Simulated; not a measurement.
# Quasiparticle gap of CdBr2 (layers cut from the bulk crystal), part 2 of 2

Wanted: the fundamental gap of CdBr2 (layers cut from the bulk crystal) with a many-body correction, and what it costs.

PBEsol, then G0W0 on it, plane waves, PAW. Known limits of the many-body steps: not at the basis limit; coarse mesh for a sheet; no spin-orbit coupling.

So far. Step 3 (The PBEsol band structure): The gap is direct, at Γ.

### 4. The quasiparticle correction

Now the one-shot GW correction: screening in the RPA, then the self-energy of the levels asked for.

This step: G0W0 on PBEsol, plane waves, PAW.

The input, input.yaml:

```yaml
crystal:
  lattice:
    - [3.916923109, 0.0, 0.0]
    - [-1.9584615545, 3.392154917, 0.0]
    - [0.0, 0.0, 41.6]
  atoms:
    - { symbol: Br, position: [0.0, 0.0, 0.389218264] }
    - { symbol: Cd, position: [0.3333333333, 0.6666666667, 0.4270368517] }
    - { symbol: Br, position: [0.6666666667, 0.3333333333, 0.4646310689] }
    - { symbol: Br, position: [0.0, 0.0, 0.5353627557] }
    - { symbol: Cd, position: [0.6666666667, 0.3333333333, 0.572966404] }
    - { symbol: Br, position: [0.3333333333, 0.6666666667, 0.610781736] }
  periodic: [true, true, false]
kpoints:
  mp_grid: { grid: [6, 6, 1] }
hamiltonian:
  xc: pbesol
scf:
  occupations: { method: fixed }
  convergence: { dr2_threshold: 1.0e-10 }
gw:
  n_empty_bands: 657
  ecut_chi: 65.0
  qp_bands: [v2, c2]
  qp_kpoints: band_edges
  screening: { model: contour_deformation }
```

On the command line:

```console
$ dft run input.yaml --threads 4 --pin off --max-ram 17510MiB --backend cpu --events-out ev --progress --plain --runs-dir out
```

Numbers of over 12 decimals in the logs are rounded to 6 here.

What it wrote:

```text
[...]
Crystal: 6 atoms, lattice volume = 552.731 Å³
Basis set: ecut = 420 eV, 10939 PW (Γ)
Bands: 41, of which v1, the nominal top of the filled ones, is band 34 counted from 1 (33 counted from 0)
Symmetry: 6 space group operations
[...]
k-points: 7 of 36 (time reversal used)
[...]
SCF iter   1: F=—  HF=-27319.109552 eV  |F-HF|=—  |Δ(HF+E_count)|=         —  Δρ=1.80e-3  dr2=2.01e-2  ethr=1.77e-3  ⟨swp⟩=6.7  Hψ=1342  notcnv=0  defer=35
[...]
SCF iter  11: F=-27319.109248 eV  HF=-27319.109248 eV  |F-HF|=2.22e-10  |Δ(HF+E_count)|=  2.00e-10  Δρ=4.34e-8  dr2=7.64e-12  ethr=1.00e-12  ⟨swp⟩=27.4  Hψ=2277  notcnv=0
SCF 1 converged in 11 iterations: F = -27319.109248 eV  dr2 = 7.64e-12
[...]
G₀W₀ screening: q 1/7
[... further progress lines ...]
SCF converged after 11 iterations
Free energy (F): -27319.109248 eV
[...]
Internal energy: -27319.109248 eV  (E = F + TS)
E sigma→0 (E₀):  -27319.109248 eV
Fermi energy:    -7.080619 eV
[...]
--- Band table (eV; the first three rows and the last of 7) ---
  k-point 0: bands = [... 30 lower, -7.1684, -7.1684, -7.0806, -7.0806, -4.0095, -3.2693, -1.8428 (-1.8428°), -1.8391 (-1.8391°), ... 3 higher]
  k-point 1: bands = [... 30 lower, -7.7882, -7.3555, -7.2345, -7.1072, -3.1530, -2.8421, -0.9976 (-0.9976°), -0.9436 (-0.9436°), ... 3 higher]
  k-point 2: bands = [... 30 lower, -7.7579, -7.3476, -7.3339, -7.1664, -3.1091, -2.8655, -1.1796, -0.8423, ... 3 higher]
  k-point 6: bands = [... 30 lower, -7.8964, -7.6555, -7.6487, -7.4048, -2.6844, -2.6471, -0.0501, 0.1652, ... 3 higher]
  ° read free of the cell's end (the report's vacuum.weakly_bound_levels)
--- G₀W₀: contour deformation, 6 samples at zero and on the imaginary axis and 2 off it, 36 q-points, 657 empty bands' worth ---
  eigenvalues of the whole cell's RPA ε∞ on this k-mesh (on a slab, of 1 + 4πα/V) = 1.2154, 2.0043, 2.0043; static W/v taken at q = 0 is 0.625073
  gw.qp_kpoints: band_edges: 7 of 7 stored k-points solved, in 1 pass; an edge of the gap read off the rows below is read off those points alone
    ik  band        ε_KS         Σx   Σc(E_QP)       V_xc       Z   E_QP_lin       E_QP  E_QP is
     0    33     -7.0806   -21.5953     2.4491   -18.2052  0.7816    -8.0360    -8.0216  root
     0    34     -7.0806   -21.5953     2.4491   -18.2052  0.7816    -8.0360    -8.0216  root
     0    35     -4.0095    -9.5737    -3.0996   -13.6418  0.8243    -3.0322    -3.0411  root
     0    36     -3.2693   -10.2299    -3.1478   -14.4354  0.8176    -2.1992    -2.2116  root
     1    33     -7.2345   -21.1868     2.4666   -17.7512  0.7787    -8.2194    -8.2033  root
     1    34     -7.1072   -21.3277     2.4349   -17.9502  0.7811    -8.0643    -8.0499  root
     1    35     -3.1530   -10.6593    -3.2405   -15.0021  0.8138    -2.0372    -2.0508  root
     1    36     -2.8421   -10.8437    -3.3442   -15.3480  0.8101    -1.6656    -1.6821  root
     2    33     -7.3339   -20.8921     2.5175   -17.3827  0.7787    -8.3429    -8.3257  root
     2    34     -7.1664   -21.3443     2.4640   -17.9231  0.7805    -8.1386    -8.1234  root
     2    35     -3.1091    -9.9792    -3.4330   -14.5494  0.8126    -1.9567    -1.9719  root
     2    36     -2.8655   -10.1036    -3.4890   -14.7559  0.8104    -1.6854    -1.7023  root
     3    33     -7.3736   -21.0777     2.5477   -17.5190  0.7781    -8.4029    -8.3846  root
     3    34     -7.1967   -21.4333     2.4852   -17.9830  0.7803    -8.1772    -8.1617  root
     3    35     -3.4533    -9.3853    -3.3562   -13.8169  0.8169    -2.3652    -2.3780  root
     3    36     -3.2256    -9.7016    -3.3955   -14.2091  0.8145    -2.0994    -2.1136  root
     4    33     -7.4911   -20.6564     2.5168   -17.1383  0.7779    -8.5103    -8.4923  root
     4    34     -7.1848   -21.0202     2.4690   -17.5853  0.7797    -8.1663    -8.1506  root
     4    35     -2.7078   -10.8535    -3.5082   -15.5775  0.8063    -1.4729    -1.4920  root
     4    36     -2.5888   -11.0998    -3.5291   -15.8636  0.8044    -1.3336    -1.3541  root
     5    33     -7.4448   -20.9463     2.5530   -17.3736  0.7771    -8.4833    -8.4644  root
     5    34     -7.3082   -21.0764     2.5189   -17.5684  0.7788    -8.3143    -8.2973  root
     5    35     -2.9366   -10.2035    -3.4544   -14.8221  0.8100    -1.7558    -1.7724  root
     5    36     -2.7801   -10.3853    -3.5011   -15.0786  0.8080    -1.5697    -1.5879  root
     6    33     -7.6487   -20.6397     2.5889   -17.0313  0.7751    -8.6877    -8.6680  root
     6    34     -7.4048   -20.9511     2.5405   -17.4055  0.7776    -8.4279    -8.4099  root
     6    35     -2.6844   -10.3667    -3.5307   -15.0993  0.8070    -1.4637    -1.4825  root
     6    36     -2.6471   -10.5229    -3.5457   -15.2861  0.8059    -1.4101    -1.4297  root
```

Run time: 17 min. Hardware: 4 threads of Arm Neoverse V2, shared host; peak memory 9.8 GiB.

This step gave:

```yaml
bands_summed: 691
plane_waves_in_the_screening_matrix: 709
q_points_in_the_mesh: 36
g0w0_gap_on_the_mesh: 4.980 eV
k_of_the_valence_top: 0, 0, 0
k_of_the_conduction_bottom: 0, 0, 0
starting_gap_on_the_mesh: 3.071 eV
z_at_the_valence_top: 0.7816
z_at_the_conduction_bottom: 0.8243
least_direct_g0w0_gap_on_the_computed_points: 4.980 eV
```

The gap on the mesh goes from 3.07 eV to 4.98 eV, a correction of +1.91 eV. Between the two edge states, bare exchange in place of the xc potential would open the gap by 7.46 eV, and correlation takes back 5.55 eV.

Limits: finite bands, cutoff and mesh; coarse mesh for a sheet; no spin-orbit coupling. v1 is the top filled band, c1 the lowest empty one. The levels before and after the correction (eV, zero at the valence-band top of each column):

```tsv
	conduction bottom	valence top
Kohn-Sham	3.07	0.00
G0W0	4.98	0.00
```

```tsv
	level	occupation	energy (eV)
Kohn-Sham	Γ v2-v1	2	0.000
Kohn-Sham	Γ c1	0	3.071
Kohn-Sham	Γ c2	0	3.811
G0W0	Γ v2-v1	2	0.000
G0W0	Γ c1	0	4.980
G0W0	Γ c2	0	5.810
```

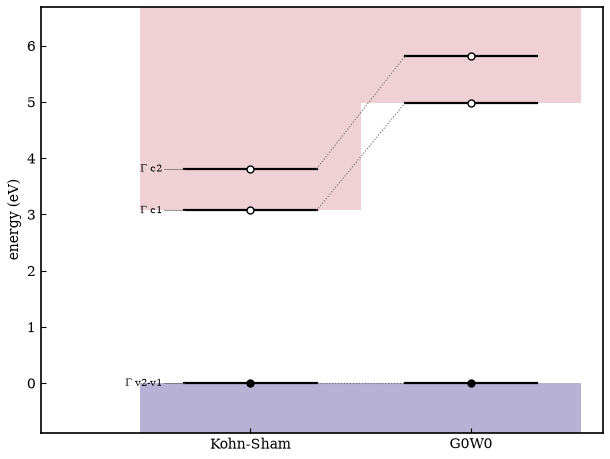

Levels before and after the correction. Shaded: valence and conduction bands. Filled marks are occupied levels, open marks empty ones.

How the two edges are built up, in eV (the quasiparticle level is the starting level plus Σx plus Σc less Vxc):

```tsv
run	edge	start	Σx	Σc	Vxc	Z	QP
G0W0	valence top	-7.08	-21.60	2.45	-18.21	0.78	-8.02
G0W0	conduction bottom	-4.01	-9.57	-3.10	-13.64	0.82	-3.04
```

### 5. What spin-orbit coupling does to the gap

Spin-orbit coupling can split or shift the edges; a non-collinear run measures by how much.

This step: DFT, PBEsol with spin-orbit coupling, plane waves, PAW.

input.yaml, the sections that differ from step 4:

```yaml
kpoints:
  mp_grid: { grid: [6, 6, 1] }
  band_path:
    path: [[0.0, 0.0, 0.0], [0.5, 0.0, 0.0], [0.3333333333, 0.3333333333, 0.0]]
    npoints: 1
scf:
  occupations: { method: fixed }
  n_extra_bands: 12
magnetization:
  noncollinear: true
  spin_orbit: true
output:
  eigenvalues: true
  forces: true
  stress: true
# crystal, hamiltonian: as in step 4
# gw: removed
```

What it wrote:

```text
[...]
non-collinear run that drives no moment, with spin-orbit: no starting moment large enough to seed its density (crystal.atoms[].spin), no starting occupations that ask for one, no magnetisation constraint and no magnetic field, so the semilocal B_xc is pinned to zero
Crystal: 6 atoms, lattice volume = 552.731 Å³
Basis set: ecut = 420 eV, 10939 PW (Γ), exchange–correlation on 54×54×576 points (8 copies of the dense FFT grid, shifted against one another)
Bands: 80, of which v1, the nominal top of the filled ones, is band 68 counted from 1 (67 counted from 0)
Symmetry: 6 space group operations + 6 with time reversal
[...]
k-points: 7 of 36 (time reversal used)
Projection manifold: j_resolved (fully-relativistic pseudo-atomic orbitals)
[...]
SCF iter   1: F=—  HF=-27326.659818 eV  |F-HF|=—  |Δ(HF+E_count)|=         —  Δρ=1.41e-2  dr2=2.69e0  dr2_m=0.00e0 (ungated)  ethr=3.10e-3  |M|=0.00e0 ∫|m|=0.00e0 μB  |m|>n=0.0e0 m-floor=0.0e0 τ_xc=0.0e0  β_m=0.30  ⟨swp⟩=7.7  Hψ=2396  notcnv=0  defer=56
[...]
spin=Noncollinear: Resta preconditioning applied to the charge; magnetization (m_x, m_y, m_z) channels mix plain (no charge-response kernel on spin).
SCF iter   2: F=—  HF=-27325.969201 eV  |F-HF|=—  |Δ(HF+E_count)|=   6.91e-1  Δρ=7.96e-3  dr2=5.63e-1  dr2_m=0.00e0 (ungated)  ethr=3.10e-3  |M|=0.00e0 ∫|m|=0.00e0 μB  |m|>n=0.0e0 m-floor=0.0e0 τ_xc=0.0e0  β_m=0.42  ⟨swp⟩=3.6  Hψ=1032  notcnv=0  defer=56
[...]
SCF iter   9: F=-27325.800200 eV  HF=-27325.800200 eV  |F-HF|=1.91e-8  |Δ(HF+E_count)|=   1.33e-7  Δρ=1.65e-6  dr2=3.21e-8  dr2_m=0.00e0 (ungated)  ethr=1.47e-10  |M|=0.00e0 ∫|m|=0.00e0 μB  |m|>n=0.0e0 m-floor=0.0e0 τ_xc=0.0e0  ⟨swp⟩=32.4  Hψ=4895  notcnv=0
SCF 1 converged in 9 iterations: F = -27325.800200 eV  dr2 = 3.21e-8
[...]
SCF converged after 9 iterations
Magnetization: |M| = 0.0000 μB,  M = (+0.0000, +0.0000, +0.0000) μB
Absolute magnetization: 0.0000 μB (∫|m|)
  site 0: m = (+0.0000, +0.0000, +0.0000) μB, |m| = 0.0000 μB  (R = 1.14 Å)
  site 1: m = (+0.0000, +0.0000, +0.0000) μB, |m| = 0.0000 μB  (R = 1.13 Å)
  site 2: m = (+0.0000, +0.0000, +0.0000) μB, |m| = 0.0000 μB  (R = 1.13 Å)
  site 3: m = (+0.0000, +0.0000, +0.0000) μB, |m| = 0.0000 μB  (R = 1.13 Å)
  site 4: m = (+0.0000, +0.0000, +0.0000) μB, |m| = 0.0000 μB  (R = 1.13 Å)
  site 5: m = (+0.0000, +0.0000, +0.0000) μB, |m| = 0.0000 μB  (R = 1.14 Å)
Free energy (F): -27325.800200 eV
[...]
Internal energy: -27325.800200 eV  (E = F + TS)
E sigma→0 (E₀):  -27325.800200 eV
Fermi energy:    -6.914714 eV
[...]
--- Forces (eV/Å), atoms counted from 1 ---
  atom   1  Br    -0.00000000    -0.00000000    -0.05143363
  atom   2  Cd     0.00000000     0.00000000    -0.05258693
  atom   3  Br     0.00000000     0.00000000    -0.02627732
  atom   4  Br     0.00000000     0.00000000     0.02637890
  atom   5  Cd    -0.00000000     0.00000000     0.05265074
  atom   6  Br    -0.00000000    -0.00000000     0.05126118
  max |Σ_I F_I| component: 7.07e-6 eV/Å
--- 2D stress c σ (N/m, compression-positive) ---
        1.517245       0.000000       0.000000
        0.000000       1.517245       0.000000
        0.000000       0.000000       0.000000
  P = ½ c Tr σ = 1.5172 N/m
--- Band table (eV; the first three rows and the last of 7) ---
  k-point 0: bands = [... 64 lower, -7.0036, -7.0036, -6.9147, -6.9147, -4.0012, -4.0012, -3.2602, -3.2602, ... 8 higher]
  k-point 1: bands = [... 64 lower, -7.2001, -7.1963, -7.0554, -7.0551, -3.1466, -3.1438, -2.8373, -2.8335, ... 8 higher]
  k-point 2: bands = [... 64 lower, -7.2988, -7.2615, -7.0881, -7.0790, -3.1079, -3.0976, -2.8663, -2.8534, ... 8 higher]
  k-point 6: bands = [... 64 lower, -7.5983, -7.5863, -7.4058, -7.3740, -2.6828, -2.6815, -2.6439, -2.6387, ... 8 higher]
  ° read free of the cell's end (the report's vacuum.weakly_bound_levels)
```

The job ended after 39 s (4 threads; peak memory 2.9 GiB; 2.6 min of CPU time).

Numbers from this step:

```
gap                             : 2.913 eV
valence top at                  : Γ
conduction bottom at            : Γ
least direct gap                : 2.913 eV
cell height                     : 41.6 Å
thickness between outer atoms   : 9.217 Å
ionisation potential (top face) : 6.913 eV
electron affinity (top face)    : 3.999 eV
```

The gap stands −0.16 eV against PBEsol.

With spin-orbit coupling the PBEsol gap goes from 3.071 eV to 2.913 eV, a change of −0.158 eV, read at the same corners and edge points and on the mesh. Added to the G0W0 gap, 4.980 eV, it gives 4.823 eV.

### 6. Results

```json
{"PBEsol gap": "3.07 eV, direct", "G0W0 gap on the mesh": "4.98 eV, from k = Γ to k = Γ", "with the spin-orbit change": "4.82 eV", "GW settings": "6×6×1 mesh, 657 empty bands, screening to 65 eV", "known limits": "not at the basis limit; coarse mesh for a sheet"}
```

What this shows: The correction moves the gap on the mesh from 3.07 eV to 4.98 eV (+1.91 eV): the valence edge shifts by −0.94 eV and the conduction edge by +0.97 eV on the run's own scale; in a sheet such absolute shifts are far from their band limit. Z is 0.78 and 0.82 at the edges, as usual for well-defined quasiparticles. The GW step took 17 min, about 89 times the 11 s of the PBEsol step. The run is at finite bands, cutoff and mesh; with a second rung (305 bands and 36 eV gave 5.00 eV, 691 bands and 65 eV 4.98 eV), a line in one over the bands estimates the limit at 4.96 eV on this mesh. The mesh in the plane is coarse for a sheet; gap and any exciton binding can still move on denser ones.

[Paths, hosts, dates, memory and timing lines, banners, echoed tables and standing remarks are left out of the program output.]

[Logs are printed without paths, hosts, clocks, repeated set-up lines and the standing remarks that a program may print on its own settings, such as how far it seeks lower states.]

[Runs of the session that timed out or met a known fault of the program may be left out.]

[Cells called generated may have been cut or substituted from an entry of the Crystallography Open Database or the Materials Project.]

[Hosts, paths, dates, database ids (printed as entryN), source tags and the programs' standing remarks are cut or masked in the printed files.]
